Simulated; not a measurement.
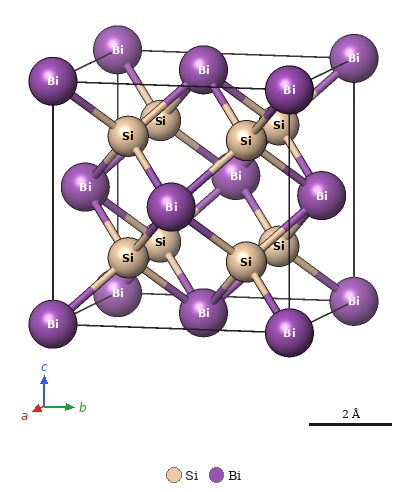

**Figure 1.** The structure as given in the input (ball-and-stick view of the cell 4 times as large as that of the calculation, set on its symmetry axes, seen slightly off an axis). An atom can appear more than once, as a periodic image. Near neighbours in the periodic cell (some may lie outside the picture): Si has 4 Bi at 2.62 Å; Bi has 8 Si at 2.62 Å.

**Single-point calculation of BiSi2**

BiSi2 (Fm-3m, 3 atoms in the cell), computed with DFT PBE, scalar-relativistic, plane waves, PAW, no spin polarisation.

The structure was made by a generator, so it may or may not be a known phase.

**Input file**
```yaml
crystal:
  lattice:
    - [0.0, 3.02605699, 3.02605699]
    - [3.02605699, 0.0, 3.02605699]
    - [3.02605699, 3.02605699, 0.0]
  atoms:
    - { symbol: Si, position: [0.25, 0.25, 0.25] }
    - { symbol: Si, position: [0.75, 0.75, 0.75] }
    - { symbol: Bi, position: [0.0, 0.0, 0.0] }
basis:
  ecutwfc: 420
kpoints:
  mp_grid: { grid: [6, 6, 6] }
hamiltonian:
  xc: pbe
scf:
  occupations: { method: gaussian, width: 0.1 }
  lower_state_search: "off"
output:
  forces: true
  stress: true
  eigenvalues: true
```

Run as:
```bash
dft run input.yaml --threads 1 --pin off --max-ram 2560MiB --backend cpu --events-out ev --progress --plain --runs-dir out
```

**The program's output**
```
Engine: dft, x86_64-unknown-linux-gnu
Pseudopotentials: kind: paw
Pseudopotential: Si, paw, valence charge 4, recommended cutoff 420 eV (normal), Si.paw
Pseudopotential: Bi, paw, valence charge 15, recommended cutoff 420 eV (normal), Bi.paw
Functional definition: PBE
  parameter kappa = 0.804
  parameter beta = 0.06672455060314922
  exchange = pbe_x(kappa = kappa, mu = beta*pi^2/3)
  correlation = pbe_c(beta = beta)
Crystal: 3 atoms, lattice volume = 55.419 Å³
Basis set: ecut = 420 eV, 1067 PW (Γ), exchange–correlation on 60×60×60 points (8 copies of the dense FFT grid, shifted against one another)
Bands: 16, of which v1, the nominal top of the filled ones, is band 12 counted from 1 (11 counted from 0)
Symmetry: 48 space group operations
Space group: Fm-3m (ITA 225), of the structure as read, at distance tolerance 3.8e-5 Å
k-points: 16 of 216
Non-local potential: Si, projectors of the file, l = 0: 2, l = 1: 2, l = 2: 2
Non-local potential: Bi, projectors of the file, l = 0: 2, l = 1: 2, l = 2: 2, l = 3: 2
PAW form: soft (Blöchl's): semilocal exchange-correlation on the pseudo side does not see the compensation charge
PAW one-centre angular grid: Si, 110 points (default); XC on 64 Gauss nodes
PAW one-centre angular grid: Bi, 590 points (default); XC on 64 Gauss nodes
Initial density: superposition of atomic densities (neutral atoms: chi_scale 0, normalization atom), corrected by the library's trained network
Initial wavefunctions: pseudopotential atomic-orbital guess
Functional: x = pbe(κ = 0.804, μ = 0.2195149727645171), c = pbe(β = 0.06672455060314922)
SCF iter   1: F=—  HF=-13663.315247 eV  |F-HF|=—  |Δ(HF+E_count)|=         —  Δρ=3.04e-3  dr2=7.41e-3  ethr=1.77e-3  ⟨swp⟩=5.6  Hψ=1429  notcnv=0
preconditioner: auto → Kerker (q_TF=auto, 2.356 Å⁻¹)  [metal: Δε(μ)=0.052 eV  Ē_g=16.814 eV  σ=0.100 eV  W_gap=0.29  n_scr=14 (ndim 8)  ℏωp=23.9 eV  f_vac=0.000  D(μ)=2.39/eV (n_scr^D=14)]
SCF iter   2: F=—  HF=-13663.314167 eV  |F-HF|=—  |Δ(HF+E_count)|=   1.08e-3  Δρ=1.70e-3  dr2=2.42e-3  ethr=3.22e-5  ⟨swp⟩=2.4  Hψ=555  notcnv=0
SCF iter   3: F=—  HF=-13663.313883 eV  |F-HF|=—  |Δ(HF+E_count)|=   2.85e-4  Δρ=4.75e-4  dr2=2.43e-4  ethr=1.05e-5  ⟨swp⟩=2.9  Hψ=440  notcnv=0
SCF iter   4: F=—  HF=-13663.313891 eV  |F-HF|=—  |Δ(HF+E_count)|=   8.41e-6  Δρ=1.46e-4  dr2=2.41e-5  ethr=1.06e-6  ⟨swp⟩=2.4  Hψ=369  notcnv=0
SCF iter   5: F=—  HF=-13663.313892 eV  |F-HF|=—  |Δ(HF+E_count)|=   1.32e-6  Δρ=2.64e-5  dr2=5.61e-7  ethr=1.05e-7  ⟨swp⟩=2.0  Hψ=336  notcnv=0
SCF iter   6: F=-13663.313892 eV  HF=-13663.313892 eV  |F-HF|=1.14e-9  |Δ(HF+E_count)|=   5.82e-8  Δρ=2.75e-6  dr2=2.43e-9  ethr=4.35e-10  ⟨swp⟩=7.9  Hψ=1394  notcnv=0
SCF 1 converged in 6 iterations: F = -13663.313892 eV  dr2 = 2.43e-9
  greatest PAW one-centre occupation: 0.988 electrons in one spin orbital (limit 2), on the Bi atom at site 2 (counted from 0), in its partial waves of l = 2
SCF converged after 6 iterations
Free energy (F): -13663.313892 eV
Harris-Foulkes:  -13663.313892 eV  (|F-HF|=1.14e-9)
Internal energy: -13663.302287 eV  (E = F + TS)
E sigma→0 (E₀):  -13663.308090 eV
Entropy (-TS):   -0.011605 eV (-3.868 meV/atom)
Fermi energy:    12.603476 eV
--- Per-component energies (eV) ---
  E_band       = -25.900709
  E_kinetic    = 394.252973
  E_local      = -1592.128343  (includes V_loc(G=0)·N_el)
  E_nonlocal   = 617.939604
  E_hartree    = 544.905944
  E_xc         = -267.052285
  E_vxc        = -244.864330  (∫ρ·V_xc dr)
  E_paw        = -11689.010773  (= ΣΔE_a)
  E_vpaw       = -290.911495  (= ΣTr[D̂ρ^β])
  E_aug_tail   = -0.000413  (compensation charges beyond the density's cutoff)
  E_ewald      = -1672.208994
  E_smearing   = -0.011605  (= −TS)
  E_closure    = -0.000000  (closes the sum)
  Σ components = -13663.313892   (vs F -13663.313892, Δ=0.00e0)
--- Forces (eV/Å), atoms counted from 1 ---
  atom   1  Si     0.00000000     0.00000000     0.00000000
  atom   2  Si     0.00000000     0.00000000     0.00000000
  atom   3  Bi    -0.00000000     0.00000000     0.00000000
  max |Σ_I F_I| component: 9.25e-17 eV/Å
--- Stress (GPa, compression-positive) ---
       38.608395       0.000000       0.000000
       -0.000000      38.608395       0.000000
       -0.000000      -0.000000      38.608395
  P = ⅓ Tr σ = 38.6084 GPa (386.084 kbar)
--- Band table (eV; the first three rows and the last of 16) ---
  k-point 0: bands = ["-11.0087", "-11.0087", "-11.0087", "-10.8817", "-10.8817", "-3.0488", "8.8088", "10.0396", "10.1273", "10.1273", "10.1273", "10.7588", "10.7588", "10.7588", "15.2029", "15.2029"]
  k-point 1: bands = ["-11.0093", "-11.0031", "-11.0031", "-10.8812", "-10.8812", "-2.7460", "6.4494", "8.4434", "9.2543", "9.2543", "11.2711", "11.5952", "11.5952", "14.1090", "14.7131", "14.7131"]
  k-point 2: bands = ["-11.0111", "-10.9928", "-10.9928", "-10.8791", "-10.8791", "-1.9161", "3.5598", "7.9237", "8.5270", "8.5270", "11.6375", "11.6375", "12.1058", "15.2445", "15.7917", "15.7917"]
  k-point 15: bands = ["-11.0202", "-10.9829", "-10.9637", "-10.8912", "-10.8698", "-0.3226", "2.5581", "4.0198", "5.9832", "9.4652", "11.7244", "13.2223", "15.4378", "16.9595", "17.4325", "18.7228"]
```

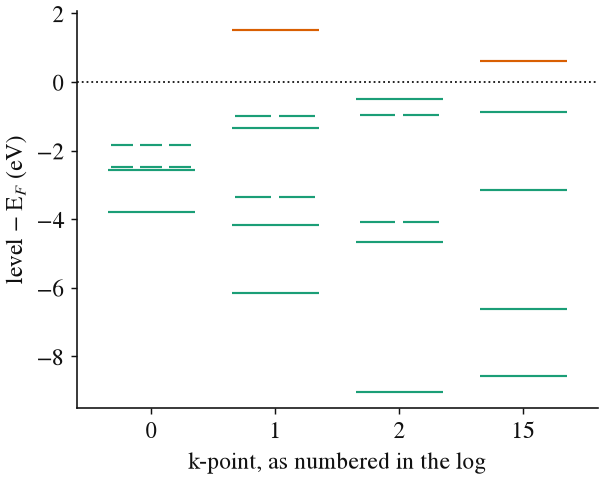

**Figure 2.** Kohn–Sham levels near the Fermi level (dotted) at the few k-points that the log prints; levels within 0.02 eV of each other stand side by side. The system is metallic on the full mesh.

**Key numbers**

```json
{"quantity": "outcome", "value": "converged"}
{"quantity": "space group (tolerance 0.01 Å)", "value": "Fm-3m (225)"}
{"quantity": "electrons treated", "value": "23"}
{"quantity": "free energy", "value": "−13663.3139 eV"}
{"quantity": "Fermi energy", "value": "12.603 eV"}
{"quantity": "gap on the k-point mesh", "value": "none (metallic)"}
{"quantity": "pressure", "value": "38.61 GPa"}
{"quantity": "largest force (length of the vector)", "value": "under 0.001 eV/Å"}
{"quantity": "hardware", "value": "1 thread of Intel Xeon @ 2.50GHz (Skylake/Cascade Lake), 12 GiB of memory available, shared host"}
{"quantity": "wall time", "value": "1.6 s"}
{"quantity": "peak memory", "value": "0.35 GiB"}
```

**Notes**

Spin–orbit coupling is left out, which matters for Bi. The cell is under a pressure of 39 GPa at this level, so it is not at its equilibrium volume.
